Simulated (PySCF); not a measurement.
**As2 (SMILES [As]#[As]): SVWN5/def2-TZVPPD**

What is the energy change on altering one bond length of As2 at SVWN5/def2-TZVPPD? 

The calculation is run with PySCF 2.14.0.

5 further runs of the same task are left out: 5 set aside as unsound or not needed. Runs told in other sessions of the task aren't counted.

## Step 1: The structure to begin with

As2 has 2 atoms, charge 0, and is taken as a singlet. SMILES: `[As]#[As]`. The shape comes from GFN2-xTB, which is rough for such elements, and wasn't checked as a minimum.

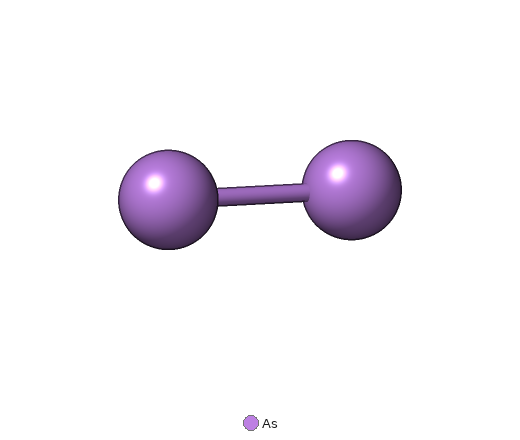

The structure, seen from a chosen angle (arsenic purple).

## Step 2: The energy at SVWN5/def2-TZVPPD

The input, job.py:

```python
from pyscf import gto, dft

molecule = gto.M(
    atom=[
    ('As', (0.000000, 0.000000, 0.000000)),
    ('As', (0.000000, 0.000000, 2.093970)),
],
    spin=0,
    max_memory=1860,
    basis='def2-tzvppd',
    verbose=3,
)

ks = dft.RKS(molecule, xc='svwn')
ks.grids.level = 5
ks.conv_tol = 1e-10
ks.kernel()
if not ks.converged:
    ks = ks.newton().run(ks.mo_coeff, ks.mo_occ)

e_final = ks.e_tot
print('E(%s) = %.9f' % ('SVWN5', e_final))
```

Run with:

```console
OMP_NUM_THREADS=1 python job.py
```

Log:

```text
converged SCF energy = -4465.22646121119
E(SVWN5) = -4465.226461211
```

Run time: 5.7 s. Hardware: 1 thread of Arm Neoverse V2, shared host; peak memory 0.37 GiB.

## Step 3: The distorted shape

The input, calc.py:

```python
from pyscf import gto, dft

system = gto.M(
    atom='As 0.000000 0.000000 -0.628230; As 0.000000 0.000000 2.093970',
    basis='def2-tzvppd',
    max_memory=1860,
    verbose=4,
)

mf = dft.RKS(system, xc='svwn')
mf.grids.level = 5
mf.conv_tol = 1e-10
mf.kernel()
if not mf.converged:
    mf = mf.newton().run(mf.mo_coeff, mf.mo_occ)

etot = mf.e_tot
print(f'total energy: {etot:.8f} hartree')
```

Run with:

```console
OMP_NUM_THREADS=1 python calc.py
```

Log:

```text
PySCF version 2.14.0

[INPUT] num. atoms = 2
[INPUT] num. electrons = 66
[INPUT] charge = 0
[INPUT] spin (= nelec alpha-beta = 2S) = 0
[INPUT] symmetry False subgroup None
[INPUT] Mole.unit = angstrom
[INPUT] Symbol           X                Y                Z      unit          X                Y                Z       unit  Magmom
[INPUT]  1 As     0.000000000000   0.000000000000  -0.628230000000 AA    0.000000000000   0.000000000000  -1.187182643236 Bohr   0.0
[INPUT]  2 As     0.000000000000   0.000000000000   2.093970000000 AA    0.000000000000   0.000000000000   3.957029813056 Bohr   0.0

nuclear repulsion = 211.694211553846
number of shells = 36
number of NR pGTOs = 218
number of NR cGTOs = 108
basis = def2-tzvppd
ecp = {}

******** <class 'pyscf.dft.rks.RKS'> ********
method = RKS
initial guess = minao
damping factor = 0
level_shift factor = 0
DIIS = <class 'pyscf.scf.diis.CDIIS'>
diis_start_cycle = 1
diis_space = 8
diis_damp = 0
SCF conv_tol = 1e-10
SCF conv_tol_grad = None
SCF max_cycles = 50
direct_scf = True
direct_scf_tol = 1e-13
XC library pyscf.dft.libxc version 7.0.0
    S. Lehtola, C. Steigemann, M. J.T. Oliveira, and M. A.L. Marques.,  SoftwareX 7, 1–5 (2018)
XC functionals = svwn
    P. A. M. Dirac.,  Math. Proc. Cambridge Philos. Soc. 26, 376 (1930)
    F. Bloch.,  Z. Phys. 57, 545 (1929)
    S. H. Vosko, L. Wilk, and M. Nusair.,  Can. J. Phys. 58, 1200 (1980)
radial grids:
    Treutler-Ahlrichs [JCP 102, 346 (1995); DOI:10.1063/1.469408] (M4) radial grids

becke partition: Becke, JCP 88, 2547 (1988); DOI:10.1063/1.454033
pruning grids: <function nwchem_prune>
grids dens level: 5
symmetrized grids: False
atomic radii adjust function: <function treutler_atomic_radii_adjust>
small_rho_cutoff = 0
Set gradient conv threshold to 1e-05
Initial guess from minao.
tot grids = 89472
init E= -4463.53447507996
  HOMO = -0.231942649262713  LUMO = -0.178889512833939  gap/eV = 1.44365
cycle= 1 E= -4465.09293845676  delta_E= -1.56  |g|= 0.829  |ddm|= 1.73
  HOMO = -0.218181941778672  LUMO = -0.174958699256301  gap/eV = 1.17616
cycle= 2 E= -4465.08327988297  delta_E= 0.00966  |g|= 0.884  |ddm|= 0.656
  HOMO = -0.213176286214874  LUMO = -0.164786636333951  gap/eV = 1.31675
cycle= 3 E= -4465.13576091638  delta_E= -0.0525  |g|= 0.0233  |ddm|= 0.375
  HOMO = -0.217382777362386  LUMO = -0.169098658543058  gap/eV = 1.31388
cycle= 4 E= -4465.13585880737  delta_E= -9.79e-05  |g|= 0.00424  |ddm|= 0.0375
  HOMO = -0.216574954584861  LUMO = -0.168391244786697  gap/eV = 1.31115
cycle= 5 E= -4465.13586375194  delta_E= -4.94e-06  |g|= 0.00179  |ddm|= 0.00739
  HOMO = -0.216632383004117  LUMO = -0.168389076356396  gap/eV = 1.31277
cycle= 6 E= -4465.13586490336  delta_E= -1.15e-06  |g|= 0.000114  |ddm|= 0.0019
  HOMO = -0.216631575753753  LUMO = -0.168392224433949  gap/eV = 1.31266
cycle= 7 E= -4465.13586490702  delta_E= -3.67e-09  |g|= 3.7e-06  |ddm|= 0.000117
  HOMO = -0.216630601324427  LUMO = -0.168391347277827  gap/eV = 1.31266
cycle= 8 E= -4465.13586490703  delta_E= -1.82e-12  |g|= 4.12e-06  |ddm|= 7.01e-06
  HOMO = -0.2166306127793  LUMO = -0.168391346018417  gap/eV = 1.31266
Extra cycle  E= -4465.13586490536  delta_E= 1.67e-09  |g|= 6.64e-05  |ddm|= 6.16e-05
SCF not converged.
SCF energy = -4465.13586490536

******** <class 'pyscf.soscf.newton_ah.SecondOrderRKS'> ********
method = SecondOrderRKS
initial guess = minao
damping factor = 0
level_shift factor = 0
DIIS = <class 'pyscf.scf.diis.CDIIS'>
diis_start_cycle = 1
diis_space = 8
diis_damp = 0
SCF conv_tol = 1e-10
SCF conv_tol_grad = None
SCF max_cycles = 50
direct_scf = True
direct_scf_tol = 1e-13
XC library pyscf.dft.libxc version 7.0.0
    S. Lehtola, C. Steigemann, M. J.T. Oliveira, and M. A.L. Marques.,  SoftwareX 7, 1–5 (2018)
XC functionals = svwn
    P. A. M. Dirac.,  Math. Proc. Cambridge Philos. Soc. 26, 376 (1930)
    F. Bloch.,  Z. Phys. 57, 545 (1929)
    S. H. Vosko, L. Wilk, and M. Nusair.,  Can. J. Phys. 58, 1200 (1980)
radial grids:
    Treutler-Ahlrichs [JCP 102, 346 (1995); DOI:10.1063/1.469408] (M4) radial grids

becke partition: Becke, JCP 88, 2547 (1988); DOI:10.1063/1.454033
pruning grids: <function nwchem_prune>
grids dens level: 5
symmetrized grids: False
atomic radii adjust function: <function treutler_atomic_radii_adjust>
small_rho_cutoff = 0
******** <class 'pyscf.dft.rks.RKS'> Newton solver flags ********
SCF tol = 1e-10
conv_tol_grad = None
max. SCF cycles = 50
direct_scf = True
direct_scf_tol = 1e-13
max_cycle_inner = 12
max_stepsize = 0.05
ah_start_tol = 1e+09
ah_level_shift = 0
ah_conv_tol = 1e-12
ah_lindep = 1e-14
ah_start_cycle = 1
ah_max_cycle = 40
ah_grad_trust_region = 2.5
kf_interval = 4
kf_trust_region = 5
canonicalization = True
Set conv_tol_grad to 1e-05
  HOMO = -0.216630592051154  LUMO = -0.168391327237859  gap/eV = 1.31266
Initial guess E= -4465.13586490536  |g|= 6.63885e-05
macro= 0  E= -4465.13586490703  delta_E= -1.6762e-09  |g|= 6.63885e-05  1 KF 4 JK
macro= 1  E= -4465.13586490703  delta_E= 6.36646e-12  |g|= 5.68235e-07  1 KF 2 JK
Canonicalize SCF orbitals
macro X = 2  E=-4465.13586490703  |g|= 5.68235e-07  total 3 KF 9 JK
converged SCF energy = -4465.13586490703
total energy: -4465.13586491 hartree
```

Run time: 8.7 s. Hardware: 1 thread of Arm Neoverse V2, shared host; peak memory 0.38 GiB.

## Step 4: Outcome

Level: SVWN5/def2-TZVPPD.

| quantity | value |
| --- | --- |
| first shape: total energy | -4465.22646 Eh |
| first shape: dipole moment | 0.00 D |
| first shape: HOMO energy | -6.72 eV |
| first shape: LUMO energy | -3.57 eV |
| first shape: HOMO–LUMO gap | 3.15 eV |
| distorted shape: total energy | -4465.13586 Eh |
| distorted shape: dipole moment | 0.00 D |
| distorted shape: HOMO energy | -5.89 eV |
| distorted shape: LUMO energy | -4.58 eV |
| distorted shape: HOMO–LUMO gap | 1.31 eV |
| energy change with the As1–As2 bond stretched from 2.094 to 2.722 Å | 2.465 eV |

**Reading.** With the As1–As2 bond stretched from 2.094 to 2.722 Å the energy rises by 2.47 eV (238 kJ/mol). The first shape isn't relaxed at this level, so the change isn't measured from a minimum.
